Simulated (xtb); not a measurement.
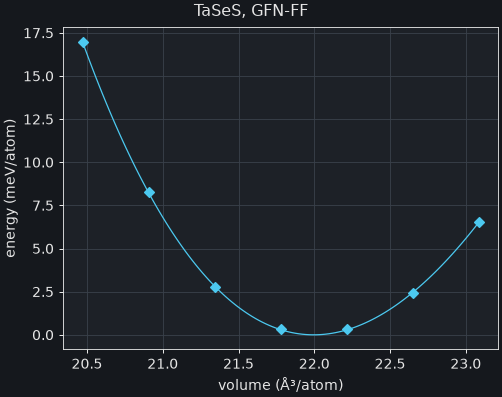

The plot gives the computed energy against volume for TaSeS, space group P3m1 (No. 156).

Cell as given: a = 3.433 Å, b = 3.433 Å, c = 6.400 Å, α = 90.00°, β = 90.00°, γ = 120.00°; 3 atoms.

Calculation (xtb 6.7.1): interatomic potential or force field; energies at scaled volumes of the given cell, shape and fractions fixed, counted from the fit's minimum, third-order Birch-Murnaghan fit.

- method: GFN-FF
- potentials: GFN FF

**How stiff is the solid, and where is its volume at rest?**

A third-order Birch–Murnaghan fit gives V0 = 22.00 Å³/atom, B0 = 43.4 GPa and B′ = 6.1.

Limits of the calculation: periodic GFN-FF energy per atom depends on the supercell; shape and atomic fractions are frozen while scaling, which makes layered, chain and framework solids too stiff.

The xtb run behind this needed 0.44 s of wall time on one thread of Arm Neoverse N1. The command was `xtb POSCAR --gfnff --grad`. The host was shared, so the time is rough.
